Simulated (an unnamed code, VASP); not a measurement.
# TePb: VASP beside the unnamed code

Aim: how closely do two programs agree when they are given the same cell, functional and k mesh? Valence electrons are named where the data sets of a main pair hold unlike numbers.

Main program and level: unnamed code; plane waves, with VASP 6.6.1 beside it; band structure at LDA, band structure at PBE and band structure at PBE, spin-orbit coupling.

## Step 1: Set-up

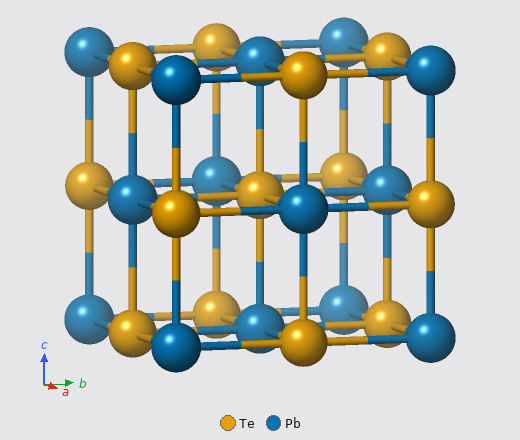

Start, viewed slightly off an axis; tellurium orange, lead blue. This picture shows the conventional cell, with its axes. Some periodic images of atoms are drawn too.

Structure file:

```cif
data_structure
_symmetry_space_group_name_H-M 'Fm-3m'
_symmetry_Int_Tables_number 225
_cell_length_a 6.4620
_cell_length_b 6.4620
_cell_length_c 6.4620
_cell_angle_alpha 90.000
_cell_angle_beta 90.000
_cell_angle_gamma 90.000
_cell_volume 269.84
loop_
_atom_site_label
_atom_site_type_symbol
_atom_site_symmetry_multiplicity
_atom_site_Wyckoff_symbol
_atom_site_fract_x
_atom_site_fract_y
_atom_site_fract_z
_atom_site_occupancy
Te1 Te 4 b 0.50000 0.00000 0.00000 1
Pb1 Pb 4 a 0.00000 0.00000 0.00000 1
```

## Step 2: unnamed code: band structure, LDA

The unnamed code runs on its default PAW (the set named soft_2) files.

The same path points are solved in both programs, so levels can be compared one by one.

The input, input.yaml:

```yaml
crystal:
  lattice:
    - [0.0, 3.231, 3.231]
    - [3.231, 0.0, 3.231]
    - [3.231, 3.231, 0.0]
  atoms:
    - { symbol: Te, position: [0.5, 0.5, 0.5] }
    - { symbol: Pb, position: [0.0, 0.0, 0.0] }
hamiltonian:
  xc: lda
  pseudopotentials: { kind: paw }
kpoints:
  mp_grid: { grid: [4, 4, 4] }
  band_path:
    path:
      - [0.0, 0.0, 0.0]
      - [0.16667, 0.0, 0.16667]
      - [0.33333, 0.0, 0.33333]
      - [0.5, 0.0, 0.5]
      - [0.5, 0.08333, 0.58333]
      - [0.5, 0.18333, 0.68333]
      - [0.5, 0.25, 0.75]
      - [0.45, 0.3, 0.75]
      - [0.40833, 0.34167, 0.75]
      - [0.35, 0.35, 0.7]
      - [0.225, 0.225, 0.45]
      - [0.075, 0.075, 0.15]
      - [0.03333, 0.03333, 0.03333]
      - [0.23333, 0.23333, 0.23333]
      - [0.4, 0.4, 0.4]
      - [0.5, 0.5, 0.5]
      - [0.51667, 0.46667, 0.51667]
      - [0.55833, 0.38333, 0.55833]
      - [0.60833, 0.28333, 0.60833]
      - [0.60833, 0.25, 0.64167]
      - [0.55833, 0.25, 0.69167]
      - [0.51667, 0.25, 0.73333]
      - [0.5, 0.3, 0.7]
      - [0.5, 0.38333, 0.61667]
      - [0.5, 0.48333, 0.51667]
      - [0.475, 0.475, 0.55]
      - [0.425, 0.425, 0.65]
      - [0.38333, 0.38333, 0.73333]
      - [0.59167, 0.18333, 0.59167]
      - [0.55, 0.1, 0.55]
      - [0.5, 0.0, 0.5]
    npoints: 1
scf:
  occupations: { method: gaussian, width: 0.02 }
  n_extra_bands: 7
output:
  forces: true
  stress: true
  eigenvalues: true
```

Started as:

```console
$ dft run input.yaml --threads 2 --pin off --max-ram 4608MiB --backend cpu --events-out ev --progress --plain --runs-dir out
```

Numbers of over 12 decimals in the logs are rounded to 6 here.

Output:

```text
scf.n_extra_bands = 7 over 15 filled bands (N_el = 30.0): the run solves 22 bands
Engine: dft, aarch64-unknown-linux-gnu
Pseudopotentials: kind: paw
Pseudopotential: Te, paw, valence charge 16, recommended cutoff 420 eV (normal), Te.paw
Pseudopotential: Pb, paw, valence charge 14, recommended cutoff 420 eV (normal), Pb.paw
Functional definition: SPW92
  exchange = slater_x
  correlation = pw_c
Crystal: 2 atoms, lattice volume = 67.459 Å³
Basis set: ecut = 420 eV, 1363 PW (Γ)
Bands: 22, of which v1, the nominal top of the filled ones, is band 15 counted from 1 (14 counted from 0)
Symmetry: 48 space group operations
Space group: Fm-3m (ITA 225), of the structure as read, at distance tolerance 4.1e-5 Å
k-points: 8 of 64
Non-local potential: Te, projectors of the file, l = 0: 2, l = 1: 2, l = 2: 2, l = 3: 2
Non-local potential: Pb, projectors of the file, l = 0: 2, l = 1: 2, l = 2: 2, l = 3: 2
PAW form: soft (Blöchl's): semilocal exchange-correlation on the pseudo side does not see the compensation charge
PAW frozen core: Te, regenerated for the run's functional, and the local potential with it (the file was generated under x = pbe(κ = 0.804, μ = 0.219515), c = pbe(β = 0.066725))
PAW frozen core: Pb, regenerated for the run's functional, and the local potential with it (the file was generated under x = pbe(κ = 0.804, μ = 0.219515), c = pbe(β = 0.066725))
PAW one-centre angular grid: Te, 590 points (default); XC on 64 Gauss nodes
PAW one-centre angular grid: Pb, 590 points (default); XC on 64 Gauss nodes
Initial density: superposition of atomic densities (neutral atoms: chi_scale 0, normalization atom), corrected by the library's trained network
Initial wavefunctions: pseudopotential atomic-orbital guess
Functional: x = slater, c = lda
SCF iter   1: F=—  HF=-18430.252257 eV  |F-HF|=—  |Δ(HF+E_count)|=         —  Δρ=4.29e-3  dr2=7.13e-3  ethr=1.77e-3  ⟨swp⟩=7.6  Hψ=969  notcnv=0
preconditioner: auto → none  [insulator: Δε(μ)=0.638 eV  Ē_g=16.893 eV  σ=0.020 eV  W_gap=1.00  n_scr=14 (ndim 8)  ℏωp=20.2 eV  f_vac=0.014  D(μ)=0.00/eV (n_scr^D=0)  ε∞_Penn≈2.4]
SCF iter   2: F=—  HF=-18430.248136 eV  |F-HF|=—  |Δ(HF+E_count)|=   4.12e-3  Δρ=1.79e-3  dr2=1.04e-3  ethr=2.38e-5  ⟨swp⟩=2.6  Hψ=376  notcnv=0  defer=17
SCF iter   3: F=—  HF=-18430.248007 eV  |F-HF|=—  |Δ(HF+E_count)|=   1.30e-4  Δρ=4.76e-4  dr2=3.02e-4  ethr=3.48e-6  ⟨swp⟩=2.0  Hψ=275  notcnv=0  defer=17
SCF iter   4: F=—  HF=-18430.247915 eV  |F-HF|=—  |Δ(HF+E_count)|=   9.15e-5  Δρ=1.58e-4  dr2=1.06e-5  ethr=1.01e-6  ⟨swp⟩=2.4  Hψ=211  notcnv=0  defer=17
SCF iter   5: F=—  HF=-18430.247912 eV  |F-HF|=—  |Δ(HF+E_count)|=   2.90e-6  Δρ=2.79e-5  dr2=6.15e-7  ethr=3.54e-8  ⟨swp⟩=2.2  Hψ=272  notcnv=0  defer=17
SCF iter   6: F=-18430.247912 eV  HF=-18430.247912 eV  |F-HF|=2.34e-9  |Δ(HF+E_count)|=   3.33e-7  Δρ=5.36e-6  dr2=1.59e-8  ethr=3.33e-10  ⟨swp⟩=9.2  Hψ=949  notcnv=0
SCF 1 converged in 6 iterations: F = -18430.247912 eV  dr2 = 1.59e-8
  greatest PAW one-centre occupation: 0.999 electrons in one spin orbital (limit 2), on the Te atom at site 0 (counted from 0), in its partial waves of l = 2
NSCF: frozen V_eff on 31 k-points
SCF converged after 6 iterations
Free energy (F): -18430.247912 eV
Harris-Foulkes:  -18430.247912 eV  (|F-HF|=2.34e-9)
Internal energy: -18430.247912 eV  (E = F + TS)
E sigma→0 (E₀):  -18430.247912 eV
Fermi energy:    8.663625 eV
--- Per-component energies (eV) ---
  E_band       = -325.193784
  E_kinetic    = 469.850127
  E_local      = -2396.332918  (includes V_loc(G=0)·N_el)
  E_nonlocal   = 49.381648
  E_hartree    = 1253.761159
  E_xc         = -343.337526
  E_vxc        = -238.733598  (∫ρ·V_xc dr)
  E_paw        = -14611.252023  (= ΣΔE_a)
  E_vpaw       = -716.884217  (= ΣTr[D̂ρ^β])
  E_aug_tail   = -0.000162  (compensation charges beyond the density's cutoff)
  E_ewald      = -2852.919164
  E_core_change = 0.600948  (= ΣΔE_core)
  E_smearing   = -0.000000  (= −TS)
  E_closure    = 0.000000  (closes the sum)
  Σ components = -18430.247912   (vs F -18430.247912, Δ=0.00e0)
--- Forces (eV/Å), atoms counted from 1 ---
  atom   1  Te     0.00000000    -0.00000000     0.00000000
  atom   2  Pb    -0.00000000     0.00000000     0.00000000
  max |Σ_I F_I| component: 3.45e-29 eV/Å
--- Stress (GPa, compression-positive) ---
       -1.712328      -0.000000      -0.000000
        0.000000      -1.712328      -0.000000
        0.000000      -0.000000      -1.712328
  P = ⅓ Tr σ = -1.7123 GPa (-17.123 kbar)
--- Band table (eV; the first three rows and the last of 8) ---
  k-point 0: bands = [... 11 lower, 2.6128, 7.0221, 7.0221, 7.0221, 12.3471, 12.3471, 12.3471, 14.2028, ... 3 higher]
  k-point 1: bands = [... 11 lower, 1.2401, 7.1909, 7.1909, 7.6792, 10.3969, 10.7556, 10.7556, 14.2852, ... 3 higher]
  k-point 2: bands = [... 11 lower, -0.3077, 7.4990, 7.4990, 8.3383, 8.9889, 9.5722, 9.5722, 16.6582, ... 3 higher]
  k-point 7: bands = [... 11 lower, 0.2820, 4.5713, 4.5713, 8.0125, 9.9457, 13.5424, 13.5424, 15.1448, ... 3 higher]
```

Wall time 2.1 s (2 threads of Arm Neoverse N1, shared host); peak memory 0.29 GiB; 3.6 s of CPU time.

Reading the cycles: dr2 is the Hartree energy of the density residual (eV), the measure of convergence; HF is the Harris–Foulkes estimate of the energy, which meets the free energy F at convergence.

## Step 3: VASP: band structure, LDA

The same cell, functional (in two slightly different forms), mesh and smearing now go to VASP, with its own data sets.

Lines of VASP's logs that name or quote its potential files are left out.

The input, INCAR:

```
SYSTEM = TePb
PREC = Accurate
ENCUT = 400
EDIFF = 1E-06
NELM = 100
ISMEAR = 0
SIGMA = 0.02
LREAL = .FALSE.
ALGO = Normal
GGA = CA
NBANDS = 22
LORBIT = 11
LWAVE = .FALSE.
LCHARG = .FALSE.
KPAR = 4
```

The input, POSCAR:

```
TePb
1.0
    0.0000000000      3.2310000000      3.2310000000
    3.2310000000      0.0000000000      3.2310000000
    3.2310000000      3.2310000000      0.0000000000
Te Pb
1 1
Direct
    0.5000000000      0.5000000000      0.5000000000
    0.0000000000      0.0000000000      0.0000000000
```

The input, KPOINTS:

```
Automatic mesh
0
Gamma
4 4 4
0 0 0
```

The input, KPOINTS_OPT:

```
Line mode
16
Line-mode
Reciprocal
  0.00000000   0.00000000   0.00000000 GAMMA
  0.50000000   0.00000000   0.50000000 X

  0.50000000   0.00000000   0.50000000 X
  0.50000000   0.25000000   0.75000000 W

  0.50000000   0.25000000   0.75000000 W
  0.37500000   0.37500000   0.75000000 K

  0.37500000   0.37500000   0.75000000 K
  0.00000000   0.00000000   0.00000000 GAMMA

  0.00000000   0.00000000   0.00000000 GAMMA
  0.50000000   0.50000000   0.50000000 L

  0.50000000   0.50000000   0.50000000 L
  0.62500000   0.25000000   0.62500000 U

  0.62500000   0.25000000   0.62500000 U
  0.50000000   0.25000000   0.75000000 W

  0.50000000   0.25000000   0.75000000 W
  0.50000000   0.50000000   0.50000000 L

  0.50000000   0.50000000   0.50000000 L
  0.37500000   0.37500000   0.75000000 K

  0.62500000   0.25000000   0.62500000 U
  0.50000000   0.00000000   0.50000000 X
```

Potentials, in the order of the species: Te and Pb_d (PBE family, release 64).

Started as:

```console
$ mpirun -np 4 vasp_std
```

Output:

```text
[banner, memory and clock lines left out]
running    4 mpi-ranks, on    1 nodes
 distrk:  each k-point on    1 cores,    4 groups
 distr:  one band on    1 cores,    1 groups

 POSCAR found type information on POSCAR TePb
 POSCAR found :  2 types and       2 ions
|                                                                             |
|               ----> ADVICE to this user running VASP <----                  |
|                                                                             |
|     You enforced a specific xc type in the INCAR file but a different       |
|     [... a line on the potential file left out ...]
|     I HOPE YOU KNOW WHAT YOU ARE DOING!                                     |
|                                                                             |

 LDA part: xc-table for (Slater(with rela. corr.)+CA(PZ))
 , standard interpolation
 POSCAR, INCAR and KPOINTS ok, starting setup
 FFT: planning ... GRIDC
 FFT: planning ... GRID_SOFT
 FFT: planning ... GRID
 WAVECAR not read
 entering main loop
       N       E                     dE             d eps       ncg     rms          rms(c)
DAV:   1     0.144520114473E+03    0.14452E+03   -0.75081E+03   352   0.699E+02
DAV:   2     0.135743127946E+01   -0.14316E+03   -0.13698E+03   358   0.232E+02
DAV:   3    -0.866257170382E+01   -0.10020E+02   -0.99617E+01   452   0.672E+01
DAV:   4    -0.893667600660E+01   -0.27410E+00   -0.27391E+00   432   0.118E+01
DAV:   5    -0.895143624305E+01   -0.14760E-01   -0.14759E-01   502   0.262E+00    0.325E+00
DAV:   6    -0.880403841074E+01    0.14740E+00   -0.27574E-01   514   0.408E+00    0.200E+00
DAV:   7    -0.879641943897E+01    0.76190E-02   -0.70370E-02   490   0.144E+00    0.940E-01
DAV:   8    -0.879609788161E+01    0.32156E-03   -0.77935E-03   448   0.693E-01    0.169E-01
DAV:   9    -0.879588249009E+01    0.21539E-03   -0.12978E-03   538   0.279E-01    0.474E-02
DAV:  10    -0.879588776380E+01   -0.52737E-05   -0.82971E-05   440   0.631E-02    0.229E-02
DAV:  11    -0.879588557625E+01    0.21875E-05   -0.18479E-05   496   0.343E-02    0.908E-03
DAV:  12    -0.879588563422E+01   -0.57966E-07   -0.12230E-06   346   0.705E-03
   1 F= -.87958856E+01 E0= -.87958856E+01  d E =-.150308E-36
 Start KPOINTS_OPT (optional k-point list driver)
k-point batch [1-8\160]
       N       E                     dE             ncg
DAV:   1     0.566540356573E+03   -0.18721E+03      352
DAV:   2    -0.742046282734E+03   -0.13086E+04      394
DAV:   3    -0.826702398536E+03   -0.84656E+02      406
DAV:   4    -0.828895533983E+03   -0.21931E+01      432
DAV:   5    -0.829009219167E+03   -0.11369E+00      520
DAV:   6    -0.829012571012E+03   -0.33518E-02      488
DAV:   7    -0.829012610220E+03   -0.39208E-04      512
DAV:   8    -0.829012610535E+03   -0.31483E-06      300
[...]
k-point batch [153-160\160]
       N       E                     dE             ncg
DAV:   1     0.358401086669E+03   -0.40046E+04      352
DAV:   2    -0.830856161115E+03   -0.11893E+04      370
DAV:   3    -0.917271444597E+03   -0.86415E+02      494
DAV:   4    -0.919523437716E+03   -0.22520E+01      432
DAV:   5    -0.919639550693E+03   -0.11611E+00      482
DAV:   6    -0.919642879938E+03   -0.33292E-02      478
DAV:   7    -0.919642910681E+03   -0.30743E-04      544
DAV:   8    -0.919642911085E+03   -0.40401E-06      400
```

Hardware: 4 MPI ranks of Intel Xeon Platinum 8488C (Sapphire Rapids), shared host.

From OUTCAR (step 3):

```text
ion  position               nearest neighbor table
   1  0.500  0.500  0.500-   2 3.23   2 3.23   2 3.23   2 3.23   2 3.23   2 3.23
   2  0.000  0.000  0.000-   1 3.23   1 3.23   1 3.23   1 3.23   1 3.23   1 3.23

  LATTYP: Found a face centered cubic cell.
 ALAT       =     6.4620000000

 Subroutine GETGRP returns: Found 48 space group operations
 (whereof 48 operations were pure point group operations)

The static configuration has the point symmetry O_h .

 Found      8 irreducible k-points:

   k-points           NKPTS =      8   k-points in BZ     NKDIM =      8   number of bands    NBANDS=     22

   dimension x,y,z NGX =    30 NGY =   30 NGZ =   30
   dimension x,y,z NGXF=    60 NGYF=   60 NGZF=   60

   ENCUT  =  400.0 eV  29.40 Ry    5.42 a.u.   7.45  7.45  7.45*2*pi/ulx,y,z

   NELECT =      20.0000    total number of electrons

 k-points in reciprocal lattice and weights: Automatic mesh
   0.00000000  0.00000000  0.00000000       0.016
   0.25000000  0.00000000  0.00000000       0.125
   0.50000000  0.00000000  0.00000000       0.062
   0.25000000  0.25000000  0.00000000       0.094
   0.50000000  0.25000000  0.00000000       0.375
  -0.25000000  0.25000000  0.00000000       0.188
   0.50000000  0.50000000  0.00000000       0.047
  -0.25000000  0.50000000  0.25000000       0.094

 average (electrostatic) potential at core
       1 -88.1054       2 -91.6095

 E-fermi :   5.4977

 k-point     1 :       0.0000    0.0000    0.0000
  band No.  band energies     occupation
    ...
      6      -6.7340      2.00000
      7      -0.3522      2.00000
      8       3.9789      2.00000
      9       3.9789      2.00000
     10       3.9789      2.00000
     11       9.3130      0.00000
     12       9.3130      0.00000
     13       9.3130      0.00000
     14      11.1213      0.00000
     15      11.1213      0.00000
    ...

 k-point     2 :       0.2500    0.0000    0.0000
  band No.  band energies     occupation
    ...
      6      -6.2125      2.00000
      7      -1.7535      2.00000
      8       4.1487      2.00000
      9       4.1487      2.00000
     10       4.6542      2.00000
     11       7.3658      0.00000
     12       7.7099      0.00000
     13       7.7099      0.00000
     14      11.2245      0.00000
     15      12.2132      0.00000
    ...

 k-point     3 :       0.5000    0.0000    0.0000
  band No.  band energies     occupation
    ...
      6      -5.2874      2.00000
      7      -3.3305      2.00000
      8       4.4596      2.00000
      9       4.4596      2.00000
     10       5.3216      2.00000
     11       5.9567      0.00000
     12       6.5211      0.00000
     13       6.5211      0.00000
     14      13.6262      0.00000
     15      14.5194      0.00000
    ...

  Total       -0.6514520     -0.6514520     -0.6514520     -0.0000000     -0.0000000      0.0000000
  in kB      -15.4722020    -15.4722020    -15.4722020     -0.0000000     -0.0000000      0.0000000
  external PRESSURE =     -15.4722020 kB  Pullay stress =       0.0000000 kB

  energy-cutoff  :      400.00
  volume of cell :       67.46
      direct lattice vectors                 reciprocal lattice vectors
     0.000000000  3.231000000  3.231000000    -0.154750851  0.154750851  0.154750851
     3.231000000  0.000000000  3.231000000     0.154750851 -0.154750851  0.154750851
     3.231000000  3.231000000  0.000000000     0.154750851  0.154750851 -0.154750851

 POSITION                                       TOTAL-FORCE (eV/Angst)
 -----------------------------------------------------------------------------------
      3.23100      3.23100      3.23100        -0.000000      0.000000     -0.000000
      0.00000      0.00000      0.00000         0.000000     -0.000000      0.000000
 -----------------------------------------------------------------------------------
    total drift:                               -0.000000      0.000000      0.000000

  FREE ENERGIE OF THE ION-ELECTRON SYSTEM (eV)
  ---------------------------------------------------
  free  energy   TOTEN  =        -8.7958856342 eV

  energy  without entropy=       -8.7958856342  energy(sigma->0) =       -8.79588563

 total charge
# of ion       s       p       d       tot
------------------------------------------
    1        1.386   1.983   0.018   3.387
    2        1.445   0.590   9.832  11.866
--------------------------------------------------
tot          2.830   2.573   9.850  15.253

[... 3 further parts left out ...]
```

Spin-orbit coupling is off here; with elements this heavy it splits and shifts levels by tenths of an eV or more. The PAW data sets were made with PBE, though LDA sets exist; pressures can shift by 1 GPa and more with it.

## Step 4: Differences

Known differences besides the potentials themselves: the two LDA forms differ slightly; the data sets hold 30 valence electrons in the unnamed code (on its default PAW (the set named soft_2) files) and 20 in VASP; the cutoff is 420 eV in the unnamed code and 400 eV in VASP; the unnamed code makes its cores anew for this functional, VASP keeps those of its PBE data sets; VASP's log shows a relativistic correction to its local exchange, the unnamed code's none. Total energies have different zeros and are not compared.

Both answers:

| quantity | unnamed code | VASP | difference |
| --- | --- | --- | --- |
| pressure (GPa) | -1.71 | -1.55 | -0.17 |
| gap over the path points (eV) | 0.651 | 0.635 | +0.015 |

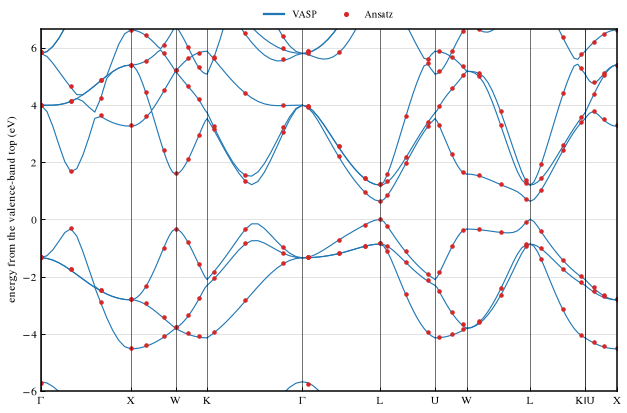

Bands from VASP (lines) and levels from the unnamed code (dots). Dots without a line are higher empty bands that the VASP plot leaves out.

Levels at points of the path, from each program's valence-band top (eV; 4 filled, then empty):

| k (reciprocal lattice) | unnamed code | VASP |
| --- | --- | --- |
| 0.000 0.000 0.000 | -5.73 -1.32 -1.32 -1.32 4.01 4.01 4.01 | -5.67 -1.34 -1.34 -1.34 3.99 3.99 3.99 |
| 0.167 0.000 0.167 | -6.47 -1.75 -1.75 -0.32 1.68 4.14 4.14 | -6.43 -1.78 -1.78 -0.33 1.66 4.12 4.12 |
| 0.333 0.000 0.333 | -7.26 -2.88 -2.47 -2.47 3.65 4.24 4.86 | -7.24 -2.91 -2.50 -2.50 3.60 4.23 4.85 |
| 0.500 0.000 0.500 | -7.38 -4.48 -2.78 -2.78 3.31 5.40 5.40 | -7.37 -4.52 -2.81 -2.81 3.26 5.39 5.39 |
| 0.500 0.083 0.583 | -7.57 -4.40 -2.94 -2.33 3.60 4.46 5.54 | -7.56 -4.44 -2.97 -2.36 3.55 4.45 5.53 |
| 0.500 0.183 0.683 | -7.95 -4.08 -3.41 -0.99 2.42 4.51 5.80 | -7.95 -4.12 -3.45 -1.01 2.40 4.47 5.79 |
| 0.500 0.250 0.750 | -8.06 -3.77 -3.77 -0.33 1.61 5.20 5.20 | -8.06 -3.81 -3.81 -0.34 1.58 5.18 5.18 |
| 0.450 0.300 0.750 | -8.04 -3.98 -3.34 -0.80 2.12 4.67 5.63 | -8.04 -4.02 -3.38 -0.82 2.10 4.64 5.61 |
| 0.408 0.342 0.750 | -8.04 -4.08 -2.76 -1.54 2.94 4.20 5.34 | -8.04 -4.12 -2.79 -1.57 2.93 4.18 5.31 |
| 0.350 0.350 0.700 | -8.17 -3.94 -2.06 -1.82 3.15 3.28 5.62 | -8.17 -3.98 -2.09 -1.84 3.15 3.26 5.61 |

Among the levels compared at these points, filled levels agree within 52 meV and empty ones within 51 meV.

(Part 1 of 2 ends here.)

[Lines on the potential files, build, host, timing and source positions are cut from VASP's logs without a mark.]

[Logs are printed without paths, hosts, clocks, repeated set-up lines and the standing remarks that a program may print on its own settings, such as how far it seeks lower states.]

[Hosts, paths, dates, database ids (printed as entryN), source tags and the programs' standing remarks are cut or masked in the printed files.]
